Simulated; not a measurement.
**FGaH6O2Si2: one molecule under many settings**

How do the results and run time of FGaH6O2Si2 respond when the settings are drawn wide?

Computed with an electronic-structure code, Gaussian basis. Level: the settings change from run to run.

### 1 The molecule

An earlier PBE0-D4 in a triple-zeta def2 set relaxation fixed the geometry.

12 atoms, charge 0, spin multiplicity 1.

Atoms are counted from 1 here; the program's logs count them from 0.

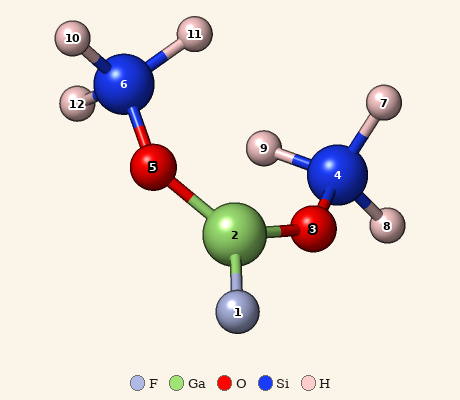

The structure; fluorine light blue, gallium green, oxygen red, silicon blue, hydrogen pink; atoms are numbered from 1 in the order of the file.

Geometry (Å):

```
F    -1.8022    1.9918    2.2824
Ga   -0.9180    1.0134    1.1614
O    -0.9726   -0.7268    1.3726
Si   -0.4366   -2.0706    0.6009
O    -0.0260    1.8276   -0.1103
Si    1.0070    1.4401   -1.3233
H     0.9283   -2.4233    1.0716
H    -1.3694   -3.1853    0.8977
H    -0.3899   -1.8464   -0.8710
H     1.8759    2.6124   -1.5905
H     1.8545    0.2770   -0.9386
H     0.2490    1.0900   -2.5528
```

### 2 LC-wPBE/aug-cc-pVDZ

in.yaml reads:

```yaml
crystal:
  periodic: [false, false, false]
  atoms:
    - {symbol: F, position_ang: [-1.802212, 1.991783, 2.282376]}
    - {symbol: Ga, position_ang: [-0.917979, 1.013416, 1.161361]}
    - {symbol: O, position_ang: [-0.972647, -0.726797, 1.372559]}
    - {symbol: Si, position_ang: [-0.436585, -2.070559, 0.600946]}
    - {symbol: O, position_ang: [-0.025973, 1.827606, -0.110344]}
    - {symbol: Si, position_ang: [1.007038, 1.440114, -1.323250]}
    - {symbol: H, position_ang: [0.928294, -2.423315, 1.071592]}
    - {symbol: H, position_ang: [-1.369436, -3.185257, 0.897674]}
    - {symbol: H, position_ang: [-0.389910, -1.846440, -0.871013]}
    - {symbol: H, position_ang: [1.875917, 2.612438, -1.590491]}
    - {symbol: H, position_ang: [1.854488, 0.277044, -0.938607]}
    - {symbol: H, position_ang: [0.249016, 1.089976, -2.552814]}
basis:
  gaussian: {orbitals: aug-cc-pVDZ}
hamiltonian: {xc: {name: LC-wPBE}}
output: {forces: true}
```

Launch:

```console
$ dft run in.yaml --threads 4 --pin off --events-out ev --progress --plain --max-ram 11315MiB
```

Output:

```text
Functional definition: LC-wPBE
  name "LC-wPBE"
  cite "Vydrov & Scuseria, J. Chem. Phys. 125, 234109 (2006) doi:10.1063/1.2409292"
  cite "Heyd & Scuseria, J. Chem. Phys. 120, 7274 (2004) doi:10.1063/1.1668634"
  cite "Ernzerhof & Perdew, J. Chem. Phys. 109, 3313 (1998) doi:10.1063/1.476928"
  cite "Perdew, Burke & Ernzerhof, Phys. Rev. Lett. 77, 3865 (1996) doi:10.1103/PhysRevLett.77.3865"
  parent pbe
  parameter omega = 0.4/bohr
  exchange = pbe_x_sr(omega) + exact_x_lr(omega)
  correlation = pbe_c
2008 factors; their error is unknown
932 factors; integrals over basis functions are off by at most 1.0e-5 eV
mean field evaluation 1: about -75019.8267 eV, gradient 7.8e1 eV
mean field evaluation 2: about -75015.7484 eV, gradient 9.4e1 eV
mean field evaluation 4: about -75030.2007 eV, gradient 2.8e0 eV
mean field evaluation 8: about -75030.2083 eV, gradient 2.1e-2 eV
mean field evaluation 16: about -75030.1260 eV, gradient 2.2e-5 eV
mean field -75030.12598069 eV, -2757.3062725444 hartree, gradient 2.2e-5 eV, S^2 0.000000; 0 other end points of the search recorded, 0 dependent functions left out
the calculation of the forces begins
reference -75030.12598070 eV, -2757.3062725449 hartree; 45, 45 occupied and 168, 168 virtual orbitals, 2008 factors
Total energy: -75030.12598070 eV, -2757.3062725449 hartree
Atom 0 at    -1.802212     1.991783     2.282376 Å, force    -0.158880     0.175323     0.200582 eV/Å
Atom 1 at    -0.917979     1.013416     1.161361 Å, force     0.124461    -0.136472    -0.155988 eV/Å
Atom 2 at    -0.972647    -0.726797     1.372559 Å, force    -0.502849     0.968858     0.736094 eV/Å
Atom 3 at    -0.436585    -2.070559     0.600946 Å, force     0.442815    -1.048920    -0.636122 eV/Å
Atom 4 at    -0.025973     1.827606    -0.110344 Å, force    -0.809668     0.477758     0.922314 eV/Å
Atom 5 at     1.007038     1.440114    -1.323250 Å, force     0.818118    -0.341209    -0.957160 eV/Å
Atom 6 at     0.928294    -2.423315     1.071592 Å, force     0.114976    -0.016881     0.051805 eV/Å
Atom 7 at    -1.369436    -3.185257     0.897674 Å, force    -0.086580    -0.081481     0.033002 eV/Å
Atom 8 at    -0.389910    -1.846440    -0.871013 Å, force    -0.007348     0.018953    -0.129348 eV/Å
Atom 9 at     1.875917     2.612438    -1.590491 Å, force     0.064213     0.105312    -0.010068 eV/Å
Atom 10 at     1.854488     0.277044    -0.938607 Å, force     0.080006    -0.095811     0.040665 eV/Å
Atom 11 at     0.249016     1.089976    -2.552814 Å, force    -0.079265    -0.025430    -0.095775 eV/Å
Dipole moment:     0.206243    -0.228918    -0.261986 e Å
```

Run time: 4.5 s. Hardware: 4 threads of Intel Xeon Platinum 8488C, shared host; peak memory 0.74 GiB.

Largest force 1.317 eV/Å, dipole 1.94 D.

### 3 B2GP-PLYP/pcseg-2

Edit in.yaml of step 2 so:

```diff
@@ -16,4 +16,3 @@
 basis:
-  gaussian: {orbitals: aug-cc-pVDZ}
-hamiltonian: {xc: {name: LC-wPBE}}
-output: {forces: true}
+  gaussian: {orbitals: pcseg-2}
+hamiltonian: {xc: {name: B2GP-PLYP}}
```

Launched as before.

Output:

```text
Functional definition: B2GP-PLYP
  name "B2GP-PLYP"
  cite "Karton, Tarnopolsky, Lamère, Schatz & Martin, J. Phys. Chem. A 112, 12868 (2008) doi:10.1021/jp801805p"
  cite "Becke, Phys. Rev. A 38, 3098 (1988) doi:10.1103/PhysRevA.38.3098"
  cite "Lee, Yang & Parr, Phys. Rev. B 37, 785 (1988) doi:10.1103/PhysRevB.37.785"
  parameter a = 0.65
  parameter c = 0.36
  exchange = (1 - a)*b88_x + a*exact_x
  correlation = (1 - c)*lyp_c + c*(mp2_os + mp2_ss)
1737 factors; integrals over basis functions are off by at most 1.2e-3 eV
mean field evaluation 1: about -75001.7597 eV, gradient 7.1e1 eV
mean field evaluation 2: about -75001.9621 eV, gradient 7.1e1 eV
mean field evaluation 4: about -75010.0444 eV, gradient 3.9e0 eV
mean field evaluation 8: about -75010.1023 eV, gradient 5.3e-1 eV
mean field evaluation 16: about -75010.1028 eV, gradient 8.1e-5 eV
mean field -75010.10275650 eV, -2756.5704326274 hartree, gradient 2.6e-6 eV, S^2 0.000000; 0 other end points of the search recorded, 0 dependent functions left out
22 core orbitals not correlated: weight in the atoms' cores, before any rotation towards them, 1.000 or more for the frozen orbitals, at most 0.000 for the correlated occupied ones
reference -75010.10294067 eV, -2756.5704393959 hartree; 23, 23 occupied and 240, 240 virtual orbitals, 1737 factors
second order -34.55281888 eV of doubles, -0.00000000 eV of singles
Total energy: -75022.54195547 eV, -2757.0275647582 hartree
```

It took 7 s on 4 threads of Intel Xeon Platinum 8488C, shared host; peak memory 0.88 GiB.

### 4 wB97/cc-pVDZ

Set apart from the defaults: a grid of angular degree 23.

Edit in.yaml of step 3 so:

```diff
@@ -16,3 +16,4 @@
 basis:
-  gaussian: {orbitals: pcseg-2}
-hamiltonian: {xc: {name: B2GP-PLYP}}
+  gaussian: {orbitals: cc-pVDZ, final_grid: {core_spheres: 8, valence_spheres: 7, degree: 23}}
+hamiltonian: {xc: {name: wB97}}
+output: {forces: true}
```

The command is unchanged.

Output:

```text
Functional definition: wB97
  name "wB97"
  cite "Chai & Head-Gordon, J. Chem. Phys. 128, 084106 (2008) doi:10.1063/1.2834918"
  cite "Becke, J. Chem. Phys. 107, 8554 (1997) doi:10.1063/1.475007"
  parameter omega = 0.4/bohr
  parameter cx1 = 1.13116
  parameter cx2 = -2.74915
  parameter cx3 = 12.0900
  parameter cx4 = -5.71642
  parameter css1 = -2.55352
  parameter css2 = 11.8926
  parameter css3 = -26.9452
  parameter css4 = 17.0927
  parameter cos1 = 3.99051
  parameter cos2 = -17.0066
  parameter cos3 = 1.07292
  parameter cos4 = 8.88211
  # The coefficients of nought are those of the uniform gas.
  exchange = spin_sum(e_x_unif_sr(omega)*poly(b97_u_x, 1, cx1, cx2, cx3, cx4)) + exact_x_lr(omega)
  correlation = spin_sum(e_c_pw_same_spin*poly(b97_u_same, 1, css1, css2, css3, css4))
      + integral(e_c_pw_opposite_spin*poly(b97_u_opposite, 1, cos1, cos2, cos3, cos4))
1608 factors; their error is unknown
504 factors; integrals over basis functions are off by at most 2.1e-5 eV
mean field evaluation 1: about -75039.4343 eV, gradient 6.8e1 eV
mean field evaluation 2: about -75037.1527 eV, gradient 8.0e1 eV
mean field evaluation 4: about -75047.6083 eV, gradient 1.9e0 eV
mean field evaluation 8: about -75047.5643 eV, gradient 1.7e-2 eV
mean field -75047.56428500 eV, -2757.9471184076 hartree, gradient 2.7e-5 eV, S^2 0.000000; 0 other end points of the search recorded, 0 dependent functions left out
the calculation of the forces begins
reference -75047.56427265 eV, -2757.9471179539 hartree; 45, 45 occupied and 90, 90 virtual orbitals, 1608 factors
Total energy: -75047.56427265 eV, -2757.9471179539 hartree
Atom 0 at    -1.802212     1.991783     2.282376 Å, force    -0.287136     0.316966     0.362808 eV/Å
Atom 1 at    -0.917979     1.013416     1.161361 Å, force     0.044805    -0.046118    -0.054282 eV/Å
Atom 2 at    -0.972647    -0.726797     1.372559 Å, force    -0.489933     0.831737     0.729605 eV/Å
Atom 3 at    -0.436585    -2.070559     0.600946 Å, force     0.417526    -1.098235    -0.552353 eV/Å
Atom 4 at    -0.025973     1.827606    -0.110344 Å, force    -0.733100     0.515858     0.815232 eV/Å
Atom 5 at     1.007038     1.440114    -1.323250 Å, force     0.802627    -0.252240    -0.987570 eV/Å
Atom 6 at     0.928294    -2.423315     1.071592 Å, force     0.199272    -0.055373     0.060540 eV/Å
Atom 7 at    -1.369436    -3.185257     0.897674 Å, force    -0.126190    -0.163644     0.029233 eV/Å
Atom 8 at    -0.389910    -1.846440    -0.871013 Å, force     0.015732     0.049806    -0.242456 eV/Å
Atom 9 at     1.875917     2.612438    -1.590491 Å, force     0.131267     0.156024    -0.044903 eV/Å
Atom 10 at     1.854488     0.277044    -0.938607 Å, force     0.128663    -0.199223     0.065941 eV/Å
Atom 11 at     0.249016     1.089976    -2.552814 Å, force    -0.103533    -0.055560    -0.181793 eV/Å
Dipole moment:     0.204382    -0.226829    -0.259536 e Å
```

Wall time 1.4 s (4 threads of Intel Xeon Platinum 8488C, shared host); peak memory 0.58 GiB.

Largest force 1.298 eV/Å, dipole 1.92 D.

### 5 rPW86-PBE/STO-3G

Options: D3(BJ) with three-body dispersion, the search for lower states set to light.

Edit in.yaml of step 4 so:

```diff
@@ -16,4 +16,5 @@
 basis:
-  gaussian: {orbitals: cc-pVDZ, final_grid: {core_spheres: 8, valence_spheres: 7, degree: 23}}
-hamiltonian: {xc: {name: wB97}}
+  gaussian: {orbitals: STO-3G}
+hamiltonian: {xc: {name: rPW86-PBE}, dispersion: d3bjatm}
+scf: {lower_state_search: light}
 output: {forces: true}
```

Same command.

Output:

```text
Functional definition: rPW86-PBE
  name "rPW86-PBE"
  cite "Murray, Lee & Langreth, J. Chem. Theory Comput. 5, 2754 (2009) doi:10.1021/ct900365q"
  cite "Perdew, Burke & Ernzerhof, Phys. Rev. Lett. 77, 3865 (1996) doi:10.1103/PhysRevLett.77.3865"
  parent pbe
  exchange = rpw86_x
  correlation = pbe_c
680 factors; integrals over basis functions are off by at most 3.6e-5 eV
mean field evaluation 1: about -73033.0213 eV, gradient 3.0e2 eV
mean field evaluation 2: about -73830.3067 eV, gradient 1.4e2 eV
mean field evaluation 4: about -74183.9098 eV, gradient 4.6e1 eV
mean field evaluation 8: about -74191.6151 eV, gradient 3.6e1 eV
mean field evaluation 16: about -74196.7671 eV, gradient 4.4e-4 eV
mean field evaluation 32: about -74196.5777 eV, gradient 5.3e0 eV
mean field -74196.76708259 eV, -2726.6808979100 hartree, gradient 1.5e-5 eV, S^2 0.000000; 2 other end points of the search recorded, 0 dependent functions left out
the calculation of the forces begins
reference -74196.76717751 eV, -2726.6809013982 hartree; 45, 45 occupied and 12, 12 virtual orbitals, 680 factors
Total energy: -74197.03809271 eV, -2726.6908573483 hartree
Atom 0 at    -1.802212     1.991783     2.282376 Å, force     1.268190    -1.403684    -1.608273 eV/Å
Atom 1 at    -0.917979     1.013416     1.161361 Å, force     1.036467    -1.141664    -1.310211 eV/Å
Atom 2 at    -0.972647    -0.726797     1.372559 Å, force    -0.922122     5.334677     1.062641 eV/Å
Atom 3 at    -0.436585    -2.070559     0.600946 Å, force     0.902531    -1.451349    -1.431592 eV/Å
Atom 4 at    -0.025973     1.827606    -0.110344 Å, force    -3.349245    -0.619892     4.344277 eV/Å
Atom 5 at     1.007038     1.440114    -1.323250 Å, force     1.357530    -1.038666    -1.425958 eV/Å
Atom 6 at     0.928294    -2.423315     1.071592 Å, force    -0.475090     0.034578    -0.159602 eV/Å
Atom 7 at    -1.369436    -3.185257     0.897674 Å, force     0.332550     0.380508    -0.079240 eV/Å
Atom 8 at    -0.389910    -1.846440    -0.871013 Å, force     0.031652    -0.284333     0.478213 eV/Å
Atom 9 at     1.875917     2.612438    -1.590491 Å, force    -0.317992    -0.392690     0.078459 eV/Å
Atom 10 at     1.854488     0.277044    -0.938607 Å, force    -0.178273     0.426136    -0.308734 eV/Å
Atom 11 at     0.249016     1.089976    -2.552814 Å, force     0.313801     0.156381     0.360020 eV/Å
Dipole moment:     0.115641    -0.128234    -0.146393 e Å
```

Wall time 2.2 s (4 threads of Intel Xeon Platinum 8488C, shared host); peak memory 0.58 GiB.

Largest force 5.520 eV/Å, dipole 1.09 D.

### 6 CAM-B3LYP/6-31G*

This run has the search for lower states set to off.

Edit in.yaml of step 5 so:

```diff
@@ -16,5 +16,5 @@
 basis:
-  gaussian: {orbitals: STO-3G}
-hamiltonian: {xc: {name: rPW86-PBE}, dispersion: d3bjatm}
-scf: {lower_state_search: light}
+  gaussian: {orbitals: "6-31G*"}
+hamiltonian: {xc: {name: CAM-B3LYP}}
+scf: {lower_state_search: off}
 output: {forces: true}
```

Launched as before.

Output:

```text
Functional definition: CAM-B3LYP
  name "CAM-B3LYP"
  cite "Yanai, Tew & Handy, Chem. Phys. Lett. 393, 51 (2004) doi:10.1016/j.cplett.2004.06.011"
  cite "Iikura, Tsuneda, Yanai & Hirao, J. Chem. Phys. 115, 3540 (2001) doi:10.1063/1.1383587"
  cite "Becke, Phys. Rev. A 38, 3098 (1988) doi:10.1103/PhysRevA.38.3098"
  cite "Lee, Yang & Parr, Phys. Rev. B 37, 785 (1988) doi:10.1103/PhysRevB.37.785"
  cite "Vosko, Wilk & Nusair, Can. J. Phys. 58, 1200 (1980) doi:10.1139/p80-159"
  parameter alpha = 0.19
  parameter beta = 0.46
  parameter omega = 0.33/bohr
  parameter ac = 0.81
  # Exact exchange under (alpha + beta erf(omega r))/r, Becke's under what is left of 1/r.
  exchange = (1 - alpha - beta)*b88_x + beta*b88_x_sr(omega) + alpha*exact_x + beta*exact_x_lr(omega)
  correlation = (1 - ac)*vwn5_c + ac*lyp_c
these checks for a lower state are left out or cut short: stability, starts, cluster_reference, orbital_swaps, neighbouring_geometries, increment
1211 factors; integrals over basis functions are off by at most 9.5e-4 eV
385 factors; integrals over basis functions are off by at most 4.4e-6 eV
mean field evaluation 1: about -75029.1077 eV, gradient 7.8e1 eV
mean field evaluation 2: about -75017.7291 eV, gradient 1.1e2 eV
mean field evaluation 4: about -75038.9217 eV, gradient 4.1e0 eV
mean field evaluation 8: about -75039.1075 eV, gradient 3.2e-1 eV
mean field evaluation 16: about -75039.1076 eV, gradient 7.5e-5 eV
mean field -75039.10764937 eV, -2757.6363427803 hartree, gradient 4.0e-6 eV, S^2 0.000000; 0 other end points of the search recorded, 0 dependent functions left out
the calculation of the forces begins
reference -75039.10780908 eV, -2757.6363486498 hartree; 45, 45 occupied and 85, 85 virtual orbitals, 1211 factors
Total energy: -75039.10780908 eV, -2757.6363486498 hartree
Atom 0 at    -1.802212     1.991783     2.282376 Å, force     0.089079    -0.099010    -0.113708 eV/Å
Atom 1 at    -0.917979     1.013416     1.161361 Å, force    -0.113054     0.126825     0.145473 eV/Å
Atom 2 at    -0.972647    -0.726797     1.372559 Å, force    -0.172087     0.240919     0.235817 eV/Å
Atom 3 at    -0.436585    -2.070559     0.600946 Å, force     0.127857    -0.300335    -0.153662 eV/Å
Atom 4 at    -0.025973     1.827606    -0.110344 Å, force    -0.215224     0.185712     0.251755 eV/Å
Atom 5 at     1.007038     1.440114    -1.323250 Å, force     0.215447    -0.078893    -0.278145 eV/Å
Atom 6 at     0.928294    -2.423315     1.071592 Å, force    -0.032160    -0.028496    -0.034794 eV/Å
Atom 7 at    -1.369436    -3.185257     0.897674 Å, force     0.044568     0.010820    -0.034661 eV/Å
Atom 8 at    -0.389910    -1.846440    -0.871013 Å, force     0.004693    -0.044072     0.033638 eV/Å
Atom 9 at     1.875917     2.612438    -1.590491 Å, force    -0.004167    -0.054678    -0.015782 eV/Å
Atom 10 at     1.854488     0.277044    -0.938607 Å, force     0.000263     0.036241    -0.041523 eV/Å
Atom 11 at     0.249016     1.089976    -2.552814 Å, force     0.054784     0.004967     0.005592 eV/Å
Dipole moment:     0.216870    -0.240825    -0.275387 e Å
Checks for a lower state left out: stability, starts, cluster_reference, orbital_swaps, neighbouring_geometries, increment
```

Run time: 2.4 s. Hardware: 4 threads of Intel Xeon Platinum 8488C, shared host; peak memory 0.58 GiB.

Largest force 0.380 eV/Å, dipole 2.04 D.

### 7 r2SCAN/x2c-TZVPPall

Edit in.yaml of step 6 so:

```diff
@@ -16,5 +16,4 @@
 basis:
-  gaussian: {orbitals: "6-31G*"}
-hamiltonian: {xc: {name: CAM-B3LYP}}
-scf: {lower_state_search: off}
+  gaussian: {orbitals: x2c-TZVPPall}
+hamiltonian: {xc: {name: r2SCAN}}
 output: {forces: true}
```

Same command.

Output:

```text
Functional definition: r2SCAN
  name "r2SCAN"
  cite "Furness, Kaplan, Ning, Perdew & Sun, J. Phys. Chem. Lett. 11, 8208 (2020) doi:10.1021/acs.jpclett.0c02405"
  cite "Furness, Kaplan, Ning, Perdew & Sun, J. Phys. Chem. Lett. 11, 9248 (2020) doi:10.1021/acs.jpclett.0c03077"
  parent r2scan
  parameter k0 = 0.174
  parameter k1 = 0.065
  parameter a1 = 4.9479
  exchange = r2scan_x(k0 = k0, k1 = k1, a1 = a1)
  correlation = r2scan_c
1778 factors; their error is unknown
mean field evaluation 1: about -75586.5615 eV, gradient 9.7e1 eV
mean field evaluation 2: about -75526.1849 eV, gradient 2.0e2 eV
mean field evaluation 4: about -75600.3768 eV, gradient 1.8e1 eV
mean field evaluation 8: about -75600.8741 eV, gradient 2.0e-1 eV
mean field evaluation 16: about -75600.8368 eV, gradient 1.3e-4 eV
mean field -75600.83682665 eV, -2778.2795092918 hartree, gradient 1.4e-5 eV, S^2 0.000000; 0 other end points of the search recorded, 0 dependent functions left out
the calculation of the forces begins
reference -75600.83684298 eV, -2778.2795098918 hartree; 45, 45 occupied and 264, 264 virtual orbitals, 1778 factors
Total energy: -75600.83684298 eV, -2778.2795098918 hartree
Relativity: scalar
Atom 0 at    -1.802212     1.991783     2.282376 Å, force     0.065079    -0.072429    -0.083294 eV/Å
Atom 1 at    -0.917979     1.013416     1.161361 Å, force     0.032455    -0.034178    -0.039140 eV/Å
Atom 2 at    -0.972647    -0.726797     1.372559 Å, force    -0.068134     0.152967     0.091932 eV/Å
Atom 3 at    -0.436585    -2.070559     0.600946 Å, force     0.059129    -0.064605    -0.081086 eV/Å
Atom 4 at    -0.025973     1.827606    -0.110344 Å, force    -0.118177     0.051396     0.142395 eV/Å
Atom 5 at     1.007038     1.440114    -1.323250 Å, force     0.063774    -0.070632    -0.072860 eV/Å
Atom 6 at     0.928294    -2.423315     1.071592 Å, force    -0.043325     0.001813    -0.014663 eV/Å
Atom 7 at    -1.369436    -3.185257     0.897674 Å, force     0.027578     0.038687    -0.004971 eV/Å
Atom 8 at    -0.389910    -1.846440    -0.871013 Å, force    -0.000573    -0.018378     0.038426 eV/Å
Atom 9 at     1.875917     2.612438    -1.590491 Å, force    -0.031794    -0.033473     0.011275 eV/Å
Atom 10 at     1.854488     0.277044    -0.938607 Å, force    -0.015634     0.033925    -0.019907 eV/Å
Atom 11 at     0.249016     1.089976    -2.552814 Å, force     0.029622     0.014907     0.031893 eV/Å
Dipole moment:     0.168997    -0.187852    -0.214807 e Å
```

It took 5.5 s on 4 threads of Intel Xeon Platinum 8488C, shared host; peak memory 0.59 GiB.

Largest force 0.192 eV/Å, dipole 1.59 D.

### 8 PBE-QIDH/def2-TZVPD

Options: a grid of angular degree 11.

Edit in.yaml of step 7 so:

```diff
@@ -16,4 +16,3 @@
 basis:
-  gaussian: {orbitals: x2c-TZVPPall}
-hamiltonian: {xc: {name: r2SCAN}}
-output: {forces: true}
+  gaussian: {orbitals: def2-TZVPD, final_grid: {core_spheres: 5, valence_spheres: 4, degree: 11}}
+hamiltonian: {xc: {name: PBE-QIDH}}
```

Launched as before.

Output:

```text
Functional definition: PBE-QIDH
  name "PBE-QIDH"
  cite "Brémond, Sancho-García, Pérez-Jiménez & Adamo, J. Chem. Phys. 141, 031101 (2014) doi:10.1063/1.4890314"
  cite "Perdew, Burke & Ernzerhof, Phys. Rev. Lett. 77, 3865 (1996) doi:10.1103/PhysRevLett.77.3865"
  parameter a = 3^(-1/3)
  parameter c = 1/3
  exchange = (1 - a)*pbe_x + a*exact_x
  correlation = (1 - c)*pbe_c + c*(mp2_os + mp2_ss)
2066 factors; integrals over basis functions are off by at most 1.0e-3 eV
mean field evaluation 1: about -74995.8432 eV, gradient 6.7e1 eV
mean field evaluation 2: about -74995.9448 eV, gradient 6.7e1 eV
mean field evaluation 4: about -75003.1050 eV, gradient 4.1e0 eV
mean field evaluation 8: about -75003.1547 eV, gradient 4.9e-1 eV
mean field evaluation 16: about -75003.1551 eV, gradient 9.8e-5 eV
mean field -75003.15507961 eV, -2756.3151102113 hartree, gradient 3.9e-6 eV, S^2 0.000000; 0 other end points of the search recorded, 0 dependent functions left out
22 core orbitals not correlated: weight in the atoms' cores, before any rotation towards them, 1.000 or more for the frozen orbitals, at most 0.000 for the correlated occupied ones
reference -75003.15509840 eV, -2756.3151109018 hartree; 23, 23 occupied and 269, 269 virtual orbitals, 2066 factors
second order -36.18837455 eV of doubles, -0.00000000 eV of singles
Total energy: -75015.21788992 eV, -2756.7584103135 hartree
```

Wall time 9 s (4 threads of Intel Xeon Platinum 8488C, shared host); peak memory 1.3 GiB.

(Continued in part 2 of 2.)
